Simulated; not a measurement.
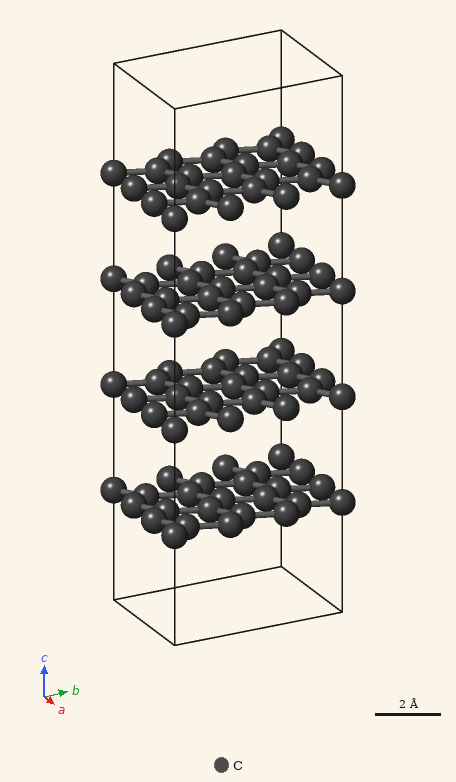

The input geometry (ball-and-stick view of the 3 × 3 repeat of the cell, with the vacuum cut short, seen slightly off an axis).

# Single-point calculation, with input and output: C

- system: C (slab, 8 atoms in the cell)
- method: DFT, PBE, dispersion d3bj, plane waves, PAW, no spin polarisation

The structure derives from an entry of the Crystallography Open Database.

Input
```yaml
crystal:
  lattice:
    - [2.4649796649, 0.0, 0.0]
    - [-1.2324898325, 2.1347350096, 0.0]
    - [0.0, 0.0, 25.1076490523]
  atoms:
    - { symbol: C, position: [0.0, 0.0, 0.2987137593] }
    - { symbol: C, position: [0.6666666667, 0.3333333333, 0.2987137499] }
    - { symbol: C, position: [0.0, 0.0, 0.4329045895] }
    - { symbol: C, position: [0.3333333333, 0.6666666667, 0.4329045802] }
    - { symbol: C, position: [0.0, 0.0, 0.5670954198] }
    - { symbol: C, position: [0.6666666667, 0.3333333333, 0.5670954105] }
    - { symbol: C, position: [0.0, 0.0, 0.7012862501] }
    - { symbol: C, position: [0.3333333333, 0.6666666667, 0.7012862407] }
basis:
  ecutwfc: "550 eV"
  xc_grid: 1
kpoints:
  mp_grid: { grid: [15, 15, 1] }
hamiltonian:
  xc: pbe
  dispersion: d3bj
scf:
  occupations: { method: fermi_dirac, width: 0.2 }
output:
  forces: true
  eigenvalues: true
efield:
  axis: 3
  dipole_correction: true
  ramp_width: 0.04
```

Launched with:
```bash
dft run input.yaml --threads 1 --pin off --max-ram 2560MiB --backend cpu --events-out ev --progress --plain --runs-dir out
```

What the program printed
```
band count auto-derived: 25 (N_el = 32.0; filled up to band 16; 24 by the electrons, moments and atoms)
Engine: dft, x86_64-unknown-linux-gnu
Pseudopotentials: kind: paw
Pseudopotential: C, paw, valence charge 4, recommended cutoff 420 eV (normal), C.paw
Functional definition: PBE
  parameter kappa = 0.804
  parameter beta = 0.06672455060314922
  exchange = pbe_x(kappa = kappa, mu = beta*pi^2/3)
  correlation = pbe_c(beta = beta)
Crystal: 8 atoms, lattice volume = 132.118 Å³
Basis set: ecut = 550 eV, 3901 PW (Γ)
Bands: 25, of which v1, the nominal top of the filled ones, is band 16 counted from 1 (15 counted from 0)
Symmetry: 6 space group operations
k-points: 27 of 225 (time reversal used)
Non-local potential: C, projectors of the file, l = 0: 2, l = 1: 2, l = 2: 1
PAW form: soft (Blöchl's): semilocal exchange-correlation on the pseudo side does not see the compensation charge
PAW one-centre angular grid: C, 110 points (default); XC on 64 Gauss nodes
Initial density: superposition of atomic densities (neutral atoms: chi_scale 0, normalization atom), corrected by the library's trained network
Initial wavefunctions: pseudopotential atomic-orbital guess
Functional: x = pbe(κ = 0.804, μ = 0.2195149727645171), c = pbe(β = 0.06672455060314922)
SCF iter   1: F=—  HF=-2008.589269 eV  |F-HF|=—  |Δ(HF+E_count)|=         —  Δρ=2.29e-3  dr2=7.00e-3  ethr=1.77e-3  p=-0.000 e·Å  D=-4.84e-9 V/Å  ΔV_dip=0.00 eV  dr2_dipole=2.02e-9  V_vac-E_F(+/−)=4.52/4.52 eV  ⟨swp⟩=6.7  Hψ=3558  notcnv=0  defer=3
efield: sawtooth ramp at fractional position 0.9800 (placed from the atoms, in the widest stretch of the axis that holds none; the zero of the levels goes with the place), width 0.0400; the density the first Hamiltonian is built on has a dipole p = -0.000 e·Å; the dipole correction subtracts the counter field D = -4.84e-9 V/Å, which shifts the + side's vacuum level by +0.00 eV against the − side's; the planar-averaged density in the ramp window peaks in size at 5.9e-5 e/Å³
preconditioner: auto → LDOS  [metal: Δε(μ)=0.038 eV  Ē_g=15.629 eV  σ=0.200 eV  W_gap=0.05  n_scr=16 (ndim 8)  ℏωp=18.3 eV  f_vac=0.460  D(μ)=0.17/eV (n_scr^D=2)  β→1.0]
SCF iter   2: F=—  HF=-2008.591637 eV  |F-HF|=—  |Δ(HF+E_count)|=   2.37e-3  Δρ=1.08e-3  dr2=4.10e-3  ethr=2.19e-5  p=-0.000 e·Å  D=-2.44e-5 V/Å  ΔV_dip=0.00 eV  dr2_dipole=4.66e-9  V_vac-E_F(+/−)=4.16/4.16 eV  ⟨swp⟩=2.3  Hψ=1448  notcnv=0  defer=19
SCF iter   3: F=—  HF=-2008.590570 eV  |F-HF|=—  |Δ(HF+E_count)|=   1.07e-3  Δρ=4.55e-4  dr2=9.54e-4  ethr=1.28e-5  p=0.000 e·Å  D=1.57e-6 V/Å  ΔV_dip=-0.00 eV  dr2_dipole=2.44e-13  V_vac-E_F(+/−)=4.32/4.32 eV  ⟨swp⟩=2.2  Hψ=1092  notcnv=0  defer=19
SCF iter   4: F=—  HF=-2008.590347 eV  |F-HF|=—  |Δ(HF+E_count)|=   2.23e-4  Δρ=1.26e-4  dr2=3.11e-5  ethr=2.98e-6  p=-0.000 e·Å  D=-7.46e-7 V/Å  ΔV_dip=0.00 eV  dr2_dipole=8.57e-12  V_vac-E_F(+/−)=4.29/4.29 eV  ⟨swp⟩=2.3  Hψ=898  notcnv=0  defer=18
SCF iter   5: F=—  HF=-2008.590332 eV  |F-HF|=—  |Δ(HF+E_count)|=   1.48e-5  Δρ=2.81e-5  dr2=2.38e-6  ethr=9.73e-8  p=-0.000 e·Å  D=-2.55e-7 V/Å  ΔV_dip=0.00 eV  dr2_dipole=8.88e-13  V_vac-E_F(+/−)=4.28/4.28 eV  ⟨swp⟩=2.3  Hψ=1050  notcnv=0  defer=20
SCF iter   6: F=-2008.590332 eV  HF=-2008.590332 eV  |F-HF|=1.80e-8  |Δ(HF+E_count)|=   1.61e-7  Δρ=4.74e-6  dr2=3.36e-8  ethr=3.13e-10  p=0.000 e·Å  D=7.32e-8 V/Å  ΔV_dip=-0.00 eV  dr2_dipole=4.94e-15  V_vac-E_F(+/−)=4.28/4.28 eV  ⟨swp⟩=14.4  Hψ=4525  notcnv=0
SCF 1 converged in 6 iterations: F = -2008.590332 eV  dr2 = 3.36e-8
  greatest PAW one-centre occupation: 0.673 electrons in one spin orbital (limit 2), on the C atom at site 2 (counted from 0), in its partial waves of l = 0
SCF converged after 6 iterations
Free energy (F): -2008.590332 eV
Harris-Foulkes:  -2008.590332 eV  (|F-HF|=1.80e-8)
Internal energy: -2008.566275 eV  (E = F + TS)
E sigma→0 (E₀):  -2008.578304 eV
Entropy (-TS):   -0.024058 eV (-3.007 meV/atom)
Fermi energy:    1.748830 eV
Dipole field:    D = 0.000000 V/Å  (p = 0.000000 e·Å, saw-weighted, corrected)
Work function:   Φ+ = 4.2777 eV   Φ− = 4.2777 eV
Levels:          The Fermi level and band energies are counted from a zero that moves with the ramp; work functions are not
--- Per-component energies (eV) ---
  E_band       = -236.444166
  E_kinetic    = 727.142897
  E_local      = -18019.680667  (includes V_loc(G=0)·N_el)
  E_nonlocal   = 218.808066
  E_hartree    = 8683.619374
  E_xc         = -383.980888
  E_vxc        = -475.414009  (∫ρ·V_xc dr)
  E_paw        = -794.866990  (= ΣΔE_a)
  E_vpaw       = -54.558312  (= ΣTr[D̂ρ^β])
  E_aug_tail   = 0.000027  (compensation charges beyond the density's cutoff)
  E_efield     = 0.000000  (sawtooth field / dipole correction)
  E_vefield    = 0.000000  (∫n·V_field dr)
  E_ewald      = 7561.489457
  E_disp       = -1.097551  (pairwise vdW)
  E_smearing   = -0.024058  (= −TS)
  E_closure    = 0.000000  (closes the sum)
  Σ components = -2008.590332   (vs F -2008.590332, Δ=0.00e0)
--- Forces (eV/Å), atoms counted from 1 ---
  atom   1  C      0.00000000     0.00000000     0.00406713
  atom   2  C      0.00000000     0.00000000    -0.01072394
  atom   3  C     -0.00000000    -0.00000000     0.00147442
  atom   4  C      0.00000000     0.00000000     0.00276583
  atom   5  C      0.00000000     0.00000000    -0.00148234
  atom   6  C      0.00000000    -0.00000000    -0.00275874
  atom   7  C      0.00000000     0.00000000    -0.00407559
  atom   8  C      0.00000000     0.00000000     0.01073240
  max |Σ_I F_I| component: 8.21e-7 eV/Å
--- Band table (eV; the first three rows and the last of 27) ---
  k-point 0: bands = ["-17.8856", "-17.8131", "-17.7231", "-17.6503", "-6.6047", "-6.1669", "-5.5808", "-5.0571", "-1.2852", "-1.2852", "-1.2810", "-1.2810", "-1.2756", "-1.2756", "-1.2710", "-1.2710", "5.2653", "5.3998", "6.3240", "7.0537", "7.5060", "8.9933", "9.3958", "10.0790", "10.0790"]
  k-point 1: bands = ["-17.7798", "-17.7078", "-17.6184", "-17.5461", "-6.4763", "-6.0401", "-5.4564", "-4.9353", "-1.7139", "-1.7072", "-1.6987", "-1.6916", "-1.5104", "-1.5046", "-1.4971", "-1.4907", "5.4068", "5.5416", "6.4639", "7.1864", "7.6438", "9.1161", "9.5248", "10.1213", "10.1453"]
  k-point 2: bands = ["-17.4632", "-17.3925", "-17.3049", "-17.2340", "-6.0930", "-5.6619", "-5.0857", "-4.5721", "-2.8511", "-2.8389", "-2.8237", "-2.8114", "-2.0787", "-2.0703", "-2.0596", "-2.0508", "5.8310", "5.9667", "6.8831", "7.5850", "8.0565", "9.4776", "9.8791", "10.1121", "10.1977"]
  k-point 26: bands = ["-10.9182", "-10.8717", "-10.8412", "-10.8412", "-10.8395", "-10.8395", "-10.8150", "-10.7699", "-8.8108", "-8.8108", "-8.8082", "-8.8082", "1.2303", "1.5441", "1.7268", "1.7268", "1.7528", "1.7528", "1.9493", "2.2934", "12.0971", "12.0971", "12.5607", "12.5607", "14.1248"]
```

Key numbers

- outcome: converged
- electrons treated: 32
- free energy: −2008.5903 eV
- Fermi energy: 1.749 eV
- gap on the k-point mesh: 0.03 eV
- largest force (length of the vector): 0.011 eV/Å
- hardware: 1 thread of AMD EPYC (Zen 3), 32 GiB of memory available, shared host
- wall time: 9 s
- peak memory: 0.43 GiB

Remarks

Settings chosen away from the usual ones: scf.occupations.method set to fermi_dirac (from gaussian); scf.occupations.width set to 0.2 (from 0.1); basis.ecutwfc set to 550 eV (from 420); basis.xc_grid set to 1. These settings are looser than, or depart from, a standard set-up, so the numbers are not reference values for this system.
